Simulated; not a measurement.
Single-point calculation of NbRu

The run: single-point calculation of NbRu (P4/mmm, 2 atoms in the cell). Method and program: DFT r2SCAN, scalar-relativistic, plane waves, PAW, no spin polarisation.

The structure derives from an entry of the Crystallography Open Database. It belongs to a series of runs on one base structure; here: strain -0.080 along x and y, -0.040 along z, atoms carried along.

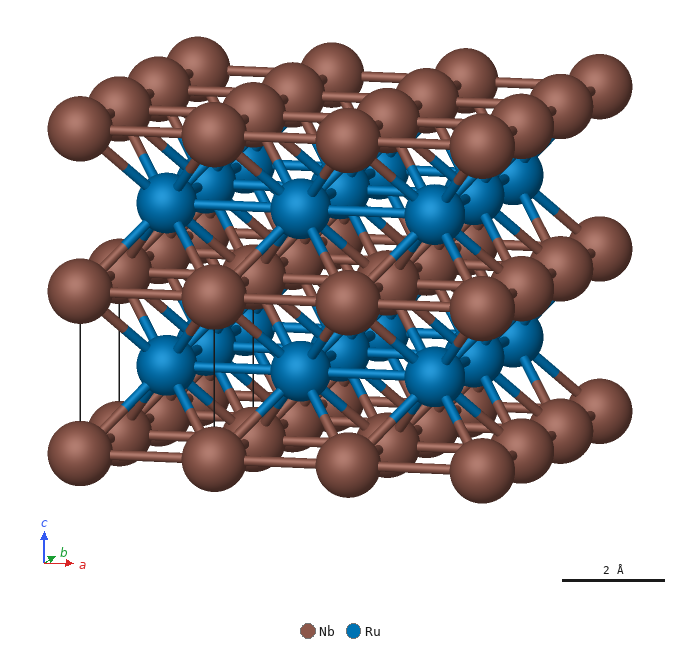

The input geometry (ball-and-stick view of the cell of the calculation, repeated 3 × 3 × 2, seen slightly off an axis). An atom can appear more than once, as a periodic image.

The input
```yaml
crystal:
  lattice:
    - [2.76, 0.0, 0.0]
    - [0.0, 2.76, 0.0]
    - [0.0, 0.0, 3.2448]
  atoms:
    - { symbol: Nb, position: [0.0, 0.0, 0.0] }
    - { symbol: Ru, position: [0.5, 0.5, 0.5] }
basis:
  ecutwfc: 500
kpoints:
  mp_grid: { grid: [16, 16, 14] }
hamiltonian:
  xc: r2scan
scf:
  occupations: { method: gaussian, width: 0.15 }
output:
  forces: true
  stress: true
  eigenvalues: true
  write_density: true
  write_potential: true
  elf: true
  volumetric_format: npy
```

Machine: 1 thread of Oxide Virtual Turin-like (Zen 5), 32 GiB of memory available, shared host.

Run as:
```bash
dft run input.yaml --threads 1 --pin off --max-ram 2560MiB --backend cpu --events-out ev --progress --plain --runs-dir out
```

What the program printed
```
Engine: dft, x86_64-unknown-linux-gnu
Pseudopotentials: kind: paw
Pseudopotential: Nb, paw, valence charge 13, recommended cutoff 500 eV (meta_gga), Nb.paw
Pseudopotential: Ru, paw, valence charge 16, recommended cutoff 500 eV (meta_gga), Ru.paw
Functional definition: r2SCAN
  parameter k0 = 0.174
  parameter k1 = 0.065
  parameter a1 = 4.9479
  exchange = r2scan_x(k0 = k0, k1 = k1, a1 = a1)
  correlation = r2scan_c
Crystal: 2 atoms, lattice volume = 24.718 Å³
Basis set: ecut = 500 eV, 611 PW (Γ), exchange–correlation on 96×96×96 points (64 copies of the dense FFT grid, shifted against one another)
Bands: 19, of which v1, the nominal top of the filled ones, is band 15 counted from 1 (14 counted from 0)
Symmetry: 16 space group operations
Space group: P4/mmm (ITA 123), of the structure as read, at distance tolerance 2.9e-5 Å
k-points: 360 of 3584
Non-local potential: Nb, projectors of the file, l = 0: 3, l = 1: 2, l = 2: 2, l = 3: 1
Non-local potential: Ru, projectors of the file, l = 0: 3, l = 1: 2, l = 2: 2, l = 3: 1
PAW form: soft (Blöchl's): semilocal exchange-correlation on the pseudo side does not see the compensation charge
PAW frozen core: Nb, regenerated for the run's functional (the file was generated under x = pbe(κ = 0.804, μ = 0.2195149727645171), c = pbe(β = 0.06672455060314922))
PAW frozen core: Ru, regenerated for the run's functional (the file was generated under x = pbe(κ = 0.804, μ = 0.2195149727645171), c = pbe(β = 0.06672455060314922))
PAW one-centre angular grid: Nb, 590 points (default); XC on 160 Gauss nodes
PAW one-centre angular grid: Ru, 590 points (default); XC on 160 Gauss nodes
Initial density: superposition of atomic densities (neutral atoms: chi_scale 0, normalization atom), corrected by the library's trained network
Initial wavefunctions: pseudopotential atomic-orbital guess
Functional: x = r2scan, c = r2scan; τ floored in thin density (d = 2e-4 eV/Å³)
SCF iter   1: F=—  HF=-10453.053764 eV  |F-HF|=—  |Δ(HF+E_count)|=         —  Δρ=2.06e-2  dr2=1.66e-1  dr2_τ=6.79e-2  ethr=1.77e-3  ⟨swp⟩=5.1  Hψ=31513  notcnv=0
preconditioner: auto → none  [metal: Δε(μ)=0.005 eV  Ē_g=7.140 eV  σ=0.150 eV  W_gap=0.02  n_scr=6 (ndim 8)  ℏωp=26.9 eV  f_vac=0.000  D(μ)=1.55/eV (n_scr^D=18)  sad-step TF]
SCF iter   2: F=—  HF=-10453.057568 eV  |F-HF|=—  |Δ(HF+E_count)|=   3.80e-3  Δρ=9.18e-3  dr2=1.76e-2  dr2_τ=5.69e-3  ethr=5.72e-4  ⟨swp⟩=1.8  Hψ=10153  notcnv=0  defer=69
SCF iter   3: F=—  HF=-10453.055886 eV  |F-HF|=—  |Δ(HF+E_count)|=   1.68e-3  Δρ=4.81e-3  dr2=9.18e-3  dr2_τ=1.06e-3  ethr=6.08e-5  ⟨swp⟩=2.0  Hψ=12110  notcnv=0  defer=69
SCF iter   4: F=—  HF=-10453.054931 eV  |F-HF|=—  |Δ(HF+E_count)|=   9.54e-4  Δρ=1.48e-3  dr2=5.71e-4  dr2_τ=7.11e-5  ethr=3.17e-5  ⟨swp⟩=2.2  Hψ=8521  notcnv=0  defer=69
SCF iter   5: F=—  HF=-10453.054964 eV  |F-HF|=—  |Δ(HF+E_count)|=   3.28e-5  Δρ=2.84e-4  dr2=7.63e-6  dr2_τ=2.48e-6  ethr=1.97e-6  ⟨swp⟩=2.4  Hψ=11013  notcnv=0  defer=69
SCF iter   6: F=—  HF=-10453.054970 eV  |F-HF|=—  |Δ(HF+E_count)|=   5.77e-6  Δρ=1.12e-4  dr2=2.69e-6  dr2_τ=2.17e-7  ethr=2.63e-8  ⟨swp⟩=2.3  Hψ=11351  notcnv=0  defer=69
SCF iter   7: F=-10453.054970 eV  HF=-10453.054970 eV  |F-HF|=1.08e-8  |Δ(HF+E_count)|=   4.12e-7  Δρ=8.56e-6  dr2=1.93e-8  dr2_τ=5.29e-9  ethr=3.45e-10  ⟨swp⟩=7.8  Hψ=46165  notcnv=0
the search or the solves at the SCF's close seem to have found levels that the self-consistency loop had missed (the run counts 3). By its estimate they hold under 1e-12 electrons; where the run keeps them, the occupations were computed again with them
SCF 1 converged in 7 iterations: F = -10453.054970 eV  dr2 = 1.93e-8
  greatest PAW one-centre occupation: 1.001 electrons in one spin orbital (limit 2), on the Nb atom at site 0 (counted from 0), in its partial waves of l = 0
```

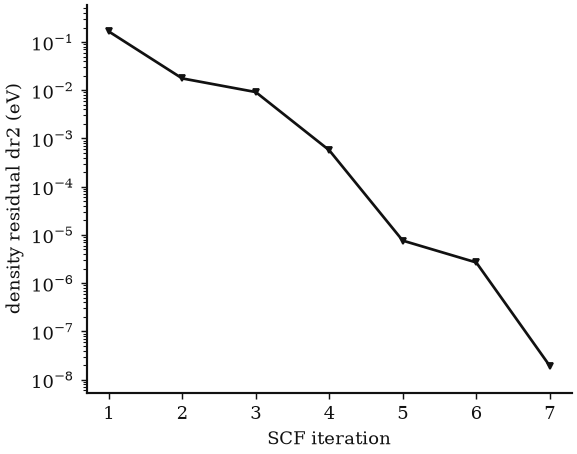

Convergence of the self-consistent field: density residual dr2 against the SCF iteration. The residual falls at every step.

```
SCF converged after 7 iterations
Free energy (F): -10453.054970 eV
Harris-Foulkes:  -10453.054970 eV  (|F-HF|=1.08e-8)
Internal energy: -10453.036886 eV  (E = F + TS)
E sigma→0 (E₀):  -10453.045928 eV
Entropy (-TS):   -0.018085 eV (-9.042 meV/atom)
Fermi energy:    27.266486 eV
--- Per-component energies (eV) ---
  E_band       = 16.035623
  E_kinetic    = 935.719840
  E_local      = -1669.238361  (includes V_loc(G=0)·N_el)
  E_nonlocal   = 466.147332
  E_hartree    = 553.326948
  E_xc         = -362.560683
  E_vxc        = -516.699312  (∫ρ·V_xc dr)
  E_paw        = -6572.083172  (= ΣΔE_a)
  E_vpaw       = -341.077453  (= ΣTr[D̂ρ^β])
  E_aug_tail   = 0.000098  (compensation charges beyond the density's cutoff)
  E_vtau       = 34.525153  (kinetic-family band-sum trace: ∫τ·v_τ [+ j·A + Jᵃ·Aᵃ] dr)
  E_ewald      = -3803.845501
  E_core_change = -0.503386  (= ΣΔE_core)
  E_smearing   = -0.018085  (= −TS)
  E_closure    = -0.000000  (closes the sum)
  Σ components = -10453.054970   (vs F -10453.054970, Δ=0.00e0)
--- Forces (eV/Å), atoms counted from 1 ---
  atom   1  Nb    -0.00000000    -0.00000000     0.00000000
  atom   2  Ru     0.00000000     0.00000000     0.00000000
  max |Σ_I F_I| component: 4.38e-29 eV/Å
--- Stress (GPa, compression-positive) ---
      101.149318       0.000000       0.000000
        0.000000     101.149318       0.000000
        0.000000       0.000000      95.533485
  P = ⅓ Tr σ = 99.2774 GPa (992.774 kbar)
--- Band table (eV; the first three rows and the last of 360) ---
  k-point 0: bands = ["-47.8861", "-29.5565", "-17.3310", "-16.9814", "-16.9814", "-4.8043", "-4.3210", "-4.3210", "18.9575", "19.2326", "19.6801", "24.1576", "24.1576", "26.0138", "27.2226", "29.8926", "32.7055", "32.9938", "32.9938"]
  k-point 1: bands = ["-47.8856", "-29.5576", "-17.3296", "-16.9802", "-16.9802", "-4.8314", "-4.3240", "-4.3240", "19.0833", "19.3356", "19.7377", "24.1965", "24.1965", "26.0451", "27.0564", "29.8493", "32.6321", "32.6846", "32.6846"]
  k-point 2: bands = ["-47.8841", "-29.5606", "-17.3256", "-16.9768", "-16.9768", "-4.9070", "-4.3323", "-4.3323", "19.4453", "19.6390", "19.9094", "24.3126", "24.3126", "26.1355", "26.5960", "29.7085", "31.9278", "31.9278", "32.4254"]
  k-point 359: bands = ["-47.7737", "-29.1814", "-17.4114", "-17.4114", "-17.2787", "-5.6356", "-5.6356", "-5.0186", "22.5081", "22.7963", "23.5819", "23.5819", "24.2412", "24.2412", "26.9511", "28.7621", "31.4485", "33.7972", "38.3726"]
```

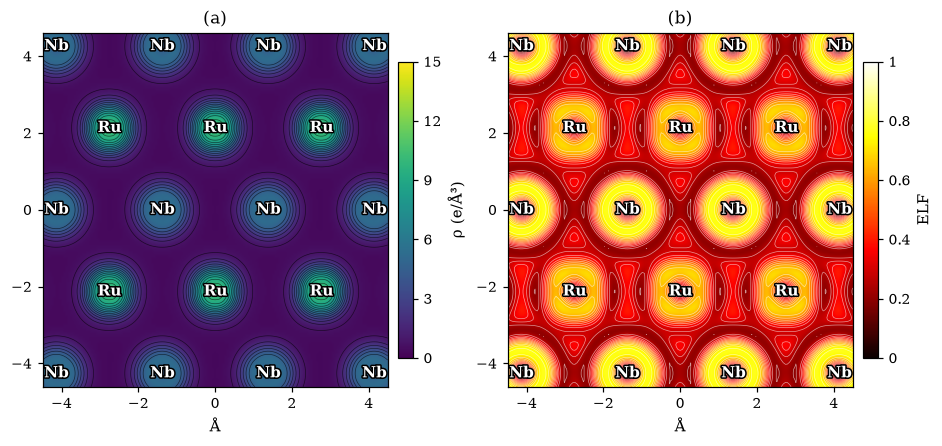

(a) valence pseudo-density; (b) electron localisation function on the (011) plane of the conventional cell. The section cuts through Nb and Ru sites. Nb–Ru (2.54 Å): ρ is about 0.49 e/Å³ halfway; the ELF is about 0.25 at the midpoint (no shared electron pair). Nb–Nb (2.76 Å): the density is about 0.35 e/Å³ at the midpoint; the ELF is about 0.25 at the midpoint (no shared electron pair). Ru–Ru (2.76 Å): the density is about 0.4 e/Å³ at the midpoint; the ELF is about 0.35 at the midpoint; no localised pair between them. Away from the nuclei the density in this plane falls to 0.35 e/Å³ at its lowest. The strong features right at Nb and Ru lie inside the PAW spheres (semicore, d or f shells) and say nothing about bonding. In a PAW calculation such maps are meaningful between the atoms, not at the nuclei.

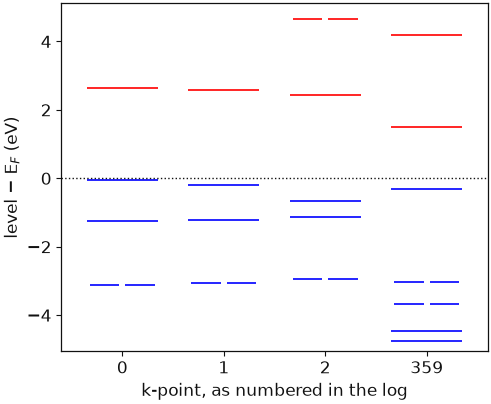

Kohn–Sham levels near the Fermi level (dotted) at the few k-points that the log prints; levels within 0.02 eV of each other stand side by side. The system is metallic on the full mesh.

Summary

| quantity | value |
| --- | --- |
| outcome | converged |
| space group (tolerance 0.01 Å) | P4/mmm (123) |
| electrons treated | 29 |
| free energy | −10453.0550 eV |
| Fermi energy | 27.266 eV |
| gap on the k-point mesh | none (metallic) |
| pressure | 99.28 GPa |
| largest force (length of the vector) | under 0.001 eV/Å |
| wall time | 26 s |
| peak memory | 0.54 GiB |

Remarks

The cell is under a pressure of 99 GPa at this level, so it is not at its equilibrium volume.
